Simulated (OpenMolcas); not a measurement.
**Multiconfigurational calculation, with input and output: Mn⁴⁺**

- system: Mn⁴⁺, among 6 point charges of −1 e at 1.7 Å, trigonal prism (D3h), axial distortion 1.12, whose field is part of the energies.
- method: state-averaged CASSCF, active space 3 electrons in the shell 3d, basis ANO-RCC-VTZP, DKH2 scalar Hamiltonian, spin-orbit coupling by RASSI with atomic mean-field integrals (OpenMolcas)

## The input
```
&GATEWAY
Coord
1

Mn 0.0 0.0 0.0
Basis=ANO-RCC-VTZP
Group=NoSym
NoMove
AngMom=0.0 0.0 0.0
AMFI
XField
6 Angstrom 0
1.392422 0.000000 0.975274 -1.000000
-0.696211 1.205873 0.975274 -1.000000
-0.696211 -1.205873 0.975274 -1.000000
1.392422 0.000000 -0.975274 -1.000000
-0.696211 1.205873 -0.975274 -1.000000
-0.696211 -1.205873 -0.975274 -1.000000
&SEWARD
&RASSCF
FileOrb=start.orb
Symmetry=1
Spin=4
nActEl=3 0 0
Inactive=9
Ras2=5
CIRoot=10 10 1
SDav=10
CIMx=300
Iter=120 100
PrWF=0.3
OrbListing=Nothing
MaxOrb=0
>>> COPY $Project.JobIph JOB001
&RASSCF
FileOrb=start.orb
Symmetry=1
Spin=2
nActEl=3 0 0
Inactive=9
Ras2=5
CIRoot=40 40 1
SDav=40
CIMx=300
Iter=120 100
PrWF=0.3
OrbListing=Nothing
MaxOrb=0
>>> COPY $Project.JobIph JOB002
&RASSI
NrOfJobIphs=2 10 40
1 2 3 4 5 6 7 8 9 10
1 2 3 4 5 6 7 8 9 10 11 12 13 14 15 16 17 18 19 20 21 22 23 24 25 26 27
28 29 30 31 32 33 34 35 36 37 38 39 40
IphNames
JOB001
JOB002
EJob
SpinOrbit
DIPRint=1.0
SOCoupling=1000.0
Subsets=2
Property=9
'ANGMOM' 1 'ANGMOM' 2 'ANGMOM' 3 'MLTPL  1' 1 'MLTPL  1' 2 'MLTPL  1' 3
'AMFI' 1 'AMFI' 2 'AMFI' 3
SOProperty=3
'ANGMOM' 1 'ANGMOM' 2 'ANGMOM' 3
```

The file start.orb holds starting orbitals from an earlier step. A driver script formed the levels outside the program, from RASSI's spin-orbit matrix and the active-space energies, averaged over the components of each term or state.

Run as:
```bash
OMP_NUM_THREADS=1 MOLCAS_MEM=1689 MOLCAS_PROJECT=a pymolcas a.inp > a.log  # once for each step of the input, in one work folder
```

## Output (extracts)
```
--- SEWARD ---
Basis set label: MN.ANO-RCC...6S5P3D2F1G.

      Electronic valence basis set:
      ------------------
      Associated Effective Charge  25.000000 au
      Associated Actual Charge     25.000000 au
      Nuclear Model: Point charge

      Shell  nPrim  nBasis  Cartesian Spherical Contaminant
         s      21       6        X
         p      15       5        X
         d      10       3                 X
         f       6       2                 X
         g       4       1                 X
                  Relativistic Douglas-Kroll-Hess integrals:
                    - DKH order of Hamiltonian: 2
                    - DKH order of Properties : 0
                  Atomic mean-field integrals
--- RASSCF ---
Wave function specifications:
      -----------------------------

      Number of closed shell electrons          18
      Number of electrons in active shells       3
      Max number of holes in RAS1 space          0
      Max nr of electrons in RAS3 space          0
      Number of inactive orbitals                9
      Number of active orbitals                  5
      Number of secondary orbitals              45
      Spin quantum number                      1.5
      State symmetry                             1
Orbital specifications:
      -----------------------

      Symmetry species                           1
                                                 a
      Frozen orbitals                            0
      Inactive orbitals                          9
      Active orbitals                            5
      RAS1 orbitals                              0
      RAS2 orbitals                              5
      RAS3 orbitals                              0
      Secondary orbitals                        45
      Deleted orbitals                           0
      Number of basis functions                 59
      Number of CSFs                            10
      Number of root(s) required                10
      Iter CI   SX   CI       RASSCF       Energy    max ROT     max BLB   max BLB  Level Ln srch  Step   QN
          iter iter root      energy       change     param      element    value   shift minimum  type update
 Nr of preliminary CI iterations:   1
      Total energies have been shifted. Add                -1000.00 au
        1   1   11    0  -160.59387194    0.00E+00   2.29E-01*   8  22 1 -5.91E-01*  0.00   0.00    SX    NO
        2   1   13    0  -160.98011230   -3.86E-01* -3.15E-02    9  23 1  2.26E-01*  0.00   0.00    SX    NO
        3   1   12    0  -161.00102640   -2.09E-02*  2.32E-02    8  22 1 -6.89E-02*  0.00   0.00    SX    NO
        4   1   12    0  -161.00439769   -3.37E-03* -1.22E-02    7  21 1  3.38E-02*  0.00   0.00    SX    NO
        5   1   11    0  -161.00502981   -6.32E-04*  4.57E-03    8  22 1 -1.47E-02*  0.00   0.68    QN   YES
        6   1    9    0  -161.00521612   -1.86E-04* -4.49E-04    9  23 1 -4.85E-04*  0.00   1.02    QN   YES
        7   1    8    0  -161.00521651   -3.88E-07*  2.05E-04    9  23 1  1.66E-04*  0.00   0.68    QN   YES
        8   1    6    0  -161.00521663   -1.24E-07*  1.62E-05    6  17 1 -1.31E-05   0.00   0.99    QN   YES
        9   1    6    0  -161.00521663   -6.28E-10   5.13E-06   12  34 1 -5.71E-06   0.00   0.71    QN   YES
      Convergence after  9 iterations
       10   1    6    0  -161.00521663   -1.47E-10   5.13E-06    7  14 1  1.36E-06   0.00   0.71    QN   YES
      Natural orbitals and occupation numbers for root  1
      sym 1:   0.825692   0.174308   1.000000   0.174308   0.825692
      Natural orbitals and occupation numbers for root  2
      sym 1:   0.500000   0.500000   1.000000   0.500000   0.500000
      Natural orbitals and occupation numbers for root  3
      sym 1:   0.500000   0.500000   1.000000   0.500000   0.500000
::    RASSCF root number  1 Total energy:  -1161.03767214
::    RASSCF root number  2 Total energy:  -1161.03520652
::    RASSCF root number  3 Total energy:  -1161.03518514
::    RASSCF root number  4 Total energy:  -1161.03336534
::    RASSCF root number  5 Total energy:  -1161.03336534
::    RASSCF root number  6 Total energy:  -1161.02645581
::    RASSCF root number  7 Total energy:  -1161.02645581
::    RASSCF root number  8 Total energy:  -1160.94180488
::    RASSCF root number  9 Total energy:  -1160.94132766
::    RASSCF root number 10 Total energy:  -1160.94132766
--- RASSCF ---
Wave function specifications:
      -----------------------------

      Number of closed shell electrons          18
      Number of electrons in active shells       3
      Max number of holes in RAS1 space          0
      Max nr of electrons in RAS3 space          0
      Number of inactive orbitals                9
      Number of active orbitals                  5
      Number of secondary orbitals              45
      Spin quantum number                      0.5
      State symmetry                             1
Orbital specifications:
      -----------------------

      Symmetry species                           1
                                                 a
      Frozen orbitals                            0
      Inactive orbitals                          9
      Active orbitals                            5
      RAS1 orbitals                              0
      RAS2 orbitals                              5
      RAS3 orbitals                              0
      Secondary orbitals                        45
      Deleted orbitals                           0
      Number of basis functions                 59
      Number of CSFs                            40
      Number of root(s) required                40
      Iter CI   SX   CI       RASSCF       Energy    max ROT     max BLB   max BLB  Level Ln srch  Step   QN
          iter iter root      energy       change     param      element    value   shift minimum  type update
 Nr of preliminary CI iterations:   1
      Total energies have been shifted. Add                -1000.00 au
        1   1   11    0  -160.87224933    0.00E+00  -1.37E-02   13  30 1 -1.22E-02*  0.00   0.00    SX    NO
        2   1   11    0  -160.87297223   -7.23E-04* -4.67E-03    9  22 1 -1.29E-02*  0.00   0.00    SX    NO
        3   1   10    0  -160.87305723   -8.50E-05* -2.50E-03    9  22 1  4.61E-03*  0.00   0.00    SX    NO
        4   1    9    0  -160.87307528   -1.81E-05*  1.19E-03    8  21 1 -2.41E-03*  0.00   0.00    SX    NO
        5   1    9    0  -160.87307951   -4.23E-06*  3.94E-04    8  21 1  1.14E-03*  0.00   0.67    QN   YES
        6   1    6    0  -160.87308083   -1.32E-06* -1.98E-05   14  18 1 -8.27E-06   0.00   1.00    QN   YES
        7   1    6    0  -160.87308083   -3.62E-10   6.53E-06   14  18 1  4.06E-06   0.00   0.68    QN   YES
      Convergence after  7 iterations
        8   1    6    0  -160.87308083   -1.10E-10   6.53E-06    8  14 1 -2.43E-07   0.00   0.68    QN   YES
      Natural orbitals and occupation numbers for root  1
      sym 1:   1.138466   0.691354   0.350680   0.353102   0.466398
      Natural orbitals and occupation numbers for root  2
      sym 1:   1.138468   0.466401   0.353102   0.350680   0.691349
      Natural orbitals and occupation numbers for root  3
      sym 1:   0.730994   0.500000   0.634503   0.500000   0.634503
::    RASSCF root number  1 Total energy:  -1160.94262846
::    RASSCF root number  2 Total energy:  -1160.94262846
::    RASSCF root number  3 Total energy:  -1160.94140244
::    RASSCF root number  4 Total energy:  -1160.94136287
::    RASSCF root number  5 Total energy:  -1160.94005268
::    RASSCF root number  6 Total energy:  -1160.94005268
::    RASSCF root number  7 Total energy:  -1160.93986788
::    RASSCF root number  8 Total energy:  -1160.93986788
::    RASSCF root number  9 Total energy:  -1160.93921113
::    RASSCF root number 10 Total energy:  -1160.91342832
::    RASSCF root number 11 Total energy:  -1160.91304020
::    RASSCF root number 12 Total energy:  -1160.91304020
::    RASSCF root number 13 Total energy:  -1160.91154021
::    RASSCF root number 14 Total energy:  -1160.91153004
::    RASSCF root number 15 Total energy:  -1160.91022620
::    RASSCF root number 16 Total energy:  -1160.91022620
::    RASSCF root number 17 Total energy:  -1160.90990101
::    RASSCF root number 18 Total energy:  -1160.90990101
::    RASSCF root number 19 Total energy:  -1160.90775274
::    RASSCF root number 20 Total energy:  -1160.90775274
::    RASSCF root number 21 Total energy:  -1160.90622532
::    RASSCF root number 22 Total energy:  -1160.90622531
::    RASSCF root number 23 Total energy:  -1160.90493273
::    RASSCF root number 24 Total energy:  -1160.89914059
::    RASSCF root number 25 Total energy:  -1160.89748855
::    RASSCF root number 26 Total energy:  -1160.89748855
::    RASSCF root number 27 Total energy:  -1160.89738856
::    RASSCF root number 28 Total energy:  -1160.89738856
::    RASSCF root number 29 Total energy:  -1160.82081745
::    RASSCF root number 30 Total energy:  -1160.82031763
--- RASSI ---
SPIN-FREE ENERGIES:
  (Shifted by EMIN (a.u.) =      -1161.0376721435)

 SF State       Relative EMIN(au)   Rel lowest level(eV)    D:o, cm**(-1)      L_eff

     1             0.0000000000        0.0000000000              0.0000         3.0
     2             0.0024656235        0.0670930337            541.1418         3.0
     3             0.0024870006        0.0676747351            545.8335         3.0
     4             0.0043068009        0.1171940229            945.2335         3.0
     5             0.0043068025        0.1171940656            945.2339         3.0
     6             0.0112163297        0.3052118806           2461.6998         3.0
     7             0.0112163313        0.3052119220           2461.7002         3.0
    11             0.0950436853        2.5862704307          20859.6778         4.0
    12             0.0950436853        2.5862704307          20859.6778         4.0
     8             0.0958672637        2.6086811397          21040.4324         1.0
    13             0.0962697002        2.6196319949          21128.7570         4.0
    14             0.0963092703        2.6207087540          21137.4416         4.0
     9             0.0963444812        2.6216668910          21145.1695         1.0
    10             0.0963444834        2.6216669518          21145.1700         1.0
    15             0.0976194634        2.6563609249          21424.9958         4.1
    16             0.0976194634        2.6563609249          21424.9958         4.1
    17             0.0978042645        2.6613896171          21465.5549         4.0
    18             0.0978042653        2.6613896383          21465.5551         4.0
    19             0.0984610089        2.6792605435          21609.6936         4.0
    20             0.1242438233        3.3808466650          27268.3673         3.2
    21             0.1246319423        3.3914079199          27353.5496         3.3
    22             0.1246319435        3.3914079520          27353.5498         3.3
    23             0.1261319371        3.4322248586          27682.7604         5.0
    24             0.1261420992        3.4325013827          27684.9907         5.0
    25             0.1274459431        3.4679807823          27971.1514         4.8
    26             0.1274459431        3.4679807823          27971.1514         4.8
    27             0.1277711382        3.4768297924          28042.5235         5.0
    28             0.1277711382        3.4768297924          28042.5235         5.0
    29             0.1299194022        3.5352870332          28514.0129         5.0
    30             0.1299194022        3.5352870332          28514.0129         5.0
    31             0.1314468281        3.5768504092          28849.2441         3.5
    32             0.1314468281        3.5768504092          28849.2441         3.5
    33             0.1327394137        3.6120234567          29132.9339         3.9
    34             0.1385315500        3.7696355155          30404.1609         2.1
    35             0.1401835891        3.8145897880          30766.7415         2.3
    36             0.1401835891        3.8145897880          30766.7415         2.3
    37             0.1402835819        3.8173107318          30788.6874         2.4
    38             0.1402835828        3.8173107557          30788.6876         2.4
    39             0.2168546911        5.9009167576          47594.1034         3.0
    40             0.2173545100        5.9145175232          47703.8010         3.0
Eigenvalues of complex Hamiltonian:
   -----------------------------------
  (Shifted by EMIN (a.u.) =      -1161.0376721435)

 SO State       Relative EMIN(au)   Rel lowest level(eV)    D:o, cm**(-1)     J-value

     1            -0.0017881215        0.0000000000              0.0000         2.2
     2            -0.0017881215        0.0000000000              0.0000         2.2
     3            -0.0008740558        0.0248729961            200.6142         2.2
     4            -0.0008740558        0.0248729961            200.6142         2.2
     5            -0.0006515411        0.0309279294            249.4506         2.0
     6            -0.0006515411        0.0309279294            249.4506         2.0
     7             0.0011946211        0.0811645606            654.6363         1.8
     8             0.0011946211        0.0811645606            654.6363         1.8
     9             0.0032128114        0.1360823178           1097.5779         1.9
    10             0.0032128114        0.1360823178           1097.5779         1.9
    11             0.0033380642        0.1394906192           1125.0677         3.0
    12             0.0033380642        0.1394906192           1125.0677         3.0
    13             0.0046669883        0.1756524868           1416.7329         3.4
    14             0.0046669883        0.1756524868           1416.7329         3.4
    15             0.0048159094        0.1797048366           1449.4173         2.7
    16             0.0048159094        0.1797048366           1449.4173         2.7
    17             0.0049402445        0.1830881666           1476.7057         4.0
    18             0.0049402445        0.1830881666           1476.7057         4.0
    19             0.0052951848        0.1927465825           1554.6060         1.7
    20             0.0052951848        0.1927465825           1554.6060         1.7
    21             0.0097992386        0.3153081324           2543.1316         3.2
    22             0.0097992386        0.3153081324           2543.1316         3.2
    23             0.0113055091        0.3562958386           2873.7197         3.6
    24             0.0113055091        0.3562958386           2873.7197         3.6
    25             0.0124328846        0.3869732897           3121.1501         3.4
    26             0.0124328846        0.3869732897           3121.1501         3.4
    27             0.0132522424        0.4092691502           3300.9783         2.8
    28             0.0132522424        0.4092691502           3300.9783         2.8
    29             0.0937467183        2.5996354270          20967.4738         3.4
    30             0.0937467183        2.5996354270          20967.4738         3.4
    31             0.0943568603        2.6162382360          21101.3844         0.4
    32             0.0943568603        2.6162382360          21101.3844         0.4
    33             0.0945230337        2.6207600451          21137.8553         2.7
    34             0.0945230337        2.6207600451          21137.8553         2.7
    35             0.0949177888        2.6315018777          21224.4940         0.9
    36             0.0949177888        2.6315018777          21224.4940         0.9
    37             0.0951941061        2.6390208531          21285.1386         1.4
    38             0.0951941061        2.6390208531          21285.1386         1.4
    39             0.0956919330        2.6525674143          21394.3990         1.9
    40             0.0956919330        2.6525674143          21394.3990         1.9
    41             0.0965853404        2.6768782691          21590.4793         3.5
Weights of the five most important spin-orbit-free states for each spin-orbit state.

 SO State  Total energy (au)           Spin-free states, spin, and weights
 -------------------------------------------------------------------------------------------------------
    1        -0.001788       1 1.5  0.7512    4 1.5  0.1222    5 1.5  0.1222    6 1.5  0.0019    7 1.5  0.0019
    2        -0.001788       1 1.5  0.7512    4 1.5  0.1222    5 1.5  0.1222    6 1.5  0.0019    7 1.5  0.0019
    3        -0.000874       1 1.5  0.5839    2 1.5  0.1482    3 1.5  0.1472    4 1.5  0.0521    5 1.5  0.0521
    4        -0.000874       1 1.5  0.5839    2 1.5  0.1482    3 1.5  0.1472    4 1.5  0.0521    5 1.5  0.0521
    5        -0.000652       2 1.5  0.3437    3 1.5  0.3412    1 1.5  0.2819    5 1.5  0.0137    4 1.5  0.0137
    6        -0.000652       2 1.5  0.3437    3 1.5  0.3412    1 1.5  0.2819    5 1.5  0.0137    4 1.5  0.0137
    7         0.001195       2 1.5  0.4894    3 1.5  0.4793    6 1.5  0.0127    7 1.5  0.0127    4 1.5  0.0028
    8         0.001195       2 1.5  0.4894    3 1.5  0.4793    6 1.5  0.0127    7 1.5  0.0127    4 1.5  0.0028
    9         0.003213       3 1.5  0.4956    2 1.5  0.4858    6 1.5  0.0091    7 1.5  0.0091   15 0.5  0.0002
   10         0.003213       3 1.5  0.4956    2 1.5  0.4858    6 1.5  0.0091    7 1.5  0.0091   15 0.5  0.0002
   11         0.003338       4 1.5  0.4811    5 1.5  0.4811    7 1.5  0.0187    6 1.5  0.0187    1 1.5  0.0002
   12         0.003338       4 1.5  0.4811    5 1.5  0.4811    7 1.5  0.0187    6 1.5  0.0187    1 1.5  0.0002
```

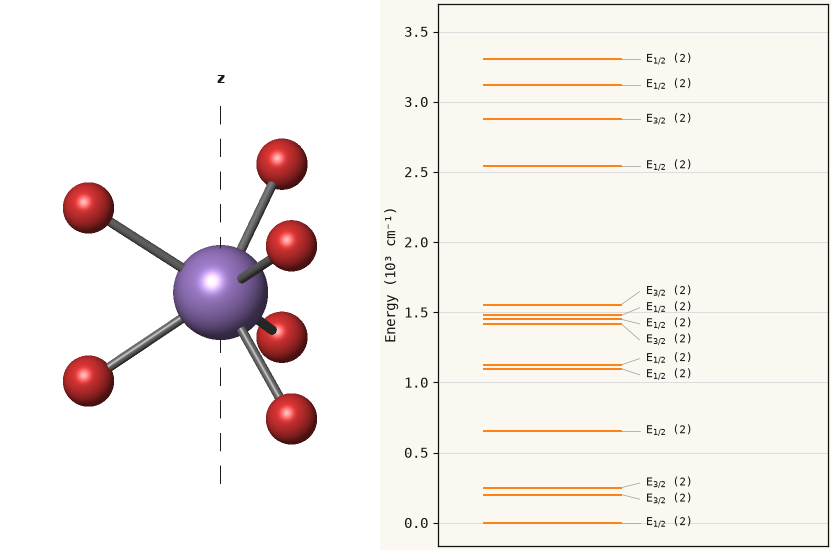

Figure 1. Mn⁴⁺ (3d³) among 6 point charges of −1 e at 1.7 Å, arranged as: trigonal prism (D3h), axial distortion 1.12, with its levels. Labels give the representation in O, Td, D4 or D3 as the site allows (double group for half-integer spin) where it could be assigned and, in brackets, the degeneracy; spin-free states, where drawn, share the zero of the spin-orbit levels. The ground level is E₁/₂, a Kramers doublet, 100 % from states of spin multiplicity 4. Its principal g values are 1.55, 1.55 and 1.95. The next level lies at 201 cm⁻¹ (E₃/₂).

## Results in brief

| quantity | value |
| --- | --- |
| outcome | converged |
| energy of the lowest spin-free term | −1161.03767 hartree |
| energy of the lowest spin-orbit level | −1161.03946 hartree |
| largest spread among components of a term | 0.0 cm⁻¹ |
| hardware | 1 thread of AMD EPYC (Zen 3), 10 GiB of memory available, shared host |
| wall time | 13 s |

## Remarks

Without dynamic correlation the splittings between terms come out too large, often by 20 to 50 %. Caveats: point charges lack covalency, field too small at true ligand charges.
